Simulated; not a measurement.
# MgS: gap against strain, [111]

Niningerite (MgS) in the cubic space group Fm3̄m, a = 5.128 Å. The plane perpendicular to [111] was stretched or squeezed and the cell left free along [111], as in a thin film on a substrate; bands by Quantum ESPRESSO with LDA. The gap is that between the band edges, searched over the whole zone.

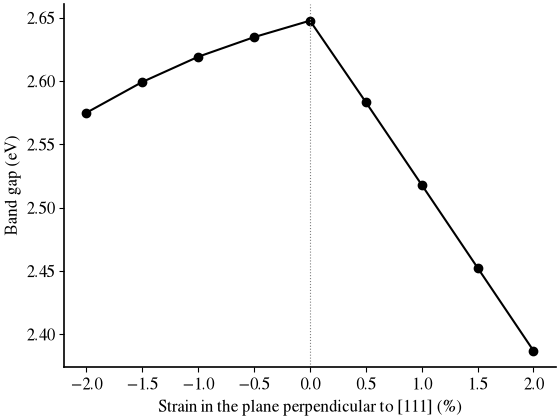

The gap is widest in the unstrained crystal, 2.65 eV, and narrows whichever way it is strained, by about 26 meV per percent of compression and 129 meV per percent of stretching at first. Such a kink is the mark of degenerate band edges: strain makes directions of the cubic crystal unequal, the levels or valleys part, and the one that moves into the gap sets it. LDA as a rule gives gaps that are too small; their change with strain is more reliable.

Unless a measurement is named, the values are calculated.

Wall times in the study that this comes from, which may hold more runs than are used here (Quantum ESPRESSO's pw.x, LDA, MgS, 2 atoms, cutoff 45 Ry), all on 4 MPI ranks of Arm Neoverse V1, shared host:

| run | k-mesh | dense mesh | runs | wall time |
| --- | --- | --- | --- | --- |
| SCF | 6×6×6 | – | 18 | 2.4 to 4 s each |
| cell relaxation | 6×6×6 | – | 1 | 9.9 s |
| states at fixed density | 16×16×16 | 16×16×16 | 1 | 11 s |
| bands at fixed density | – | – | 22 | 2.3 to 12 s each |
| states at fixed density | 12×12×12 | 12×12×12 | 8 | 14 s each |

Each time is that of one step. Some steps read the files of earlier runs, which need not all be listed here.

[This study's Quantum ESPRESSO runs used version 7.5.]
